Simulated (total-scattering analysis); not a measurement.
# Spinel ZnAl₂O₄ from 200 to 1840 K: peaks of G(r) and thermal motion

448 atoms of spinel ZnAl₂O₄ were heated step by step at zero pressure. The method: classical molecular dynamics, Morse and Coulomb pair potential with partial charges (Pedone, Malavasi, Menziani, Cormack and Segre, J. Phys. Chem. B 110, 11780 (2006)). On the left stands the X-ray G(r) at three temperatures, each an average over 5.2 ps, on the right the mean square displacement along one direction. The run at 2920 K is left out, neither a sound crystal nor a full liquid.

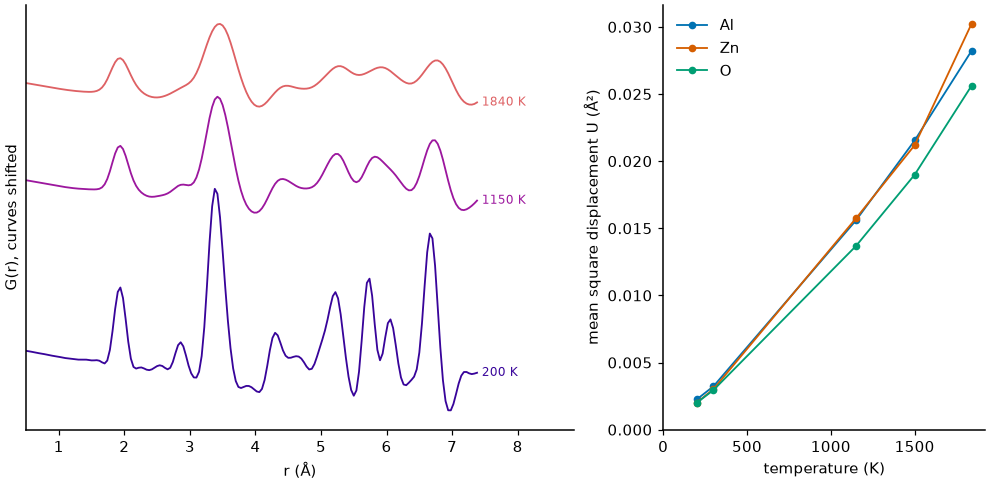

The peaks of G(r) are the distances between atoms; small ripples between them can come from the limited range of Q. Heating makes them wider and lower, since every atom swings further: U of O grows from 0.0020 Å² at 200 K to 0.026 Å² at 1840 K. Over that range T rises 9.2-fold and U between 12.5-fold (Al) and 15.0-fold (Zn), more than in proportion, since the vibrations aren't quite harmonic. The motion is classical, so U goes to zero with the temperature; real atoms keep their zero-point motion. None of the runs shown melted in its few picoseconds. A small perfect crystal without a surface can be heated well beyond its melting point before it melts.

Unless a measurement is named, the values are calculated.

Run time: 2.2 min on 1 thread of Intel Xeon Platinum 8488C (Sapphire Rapids), shared host (LAMMPS, dynamics of 58098 steps in all, Al2ZnO4, 448 atoms).
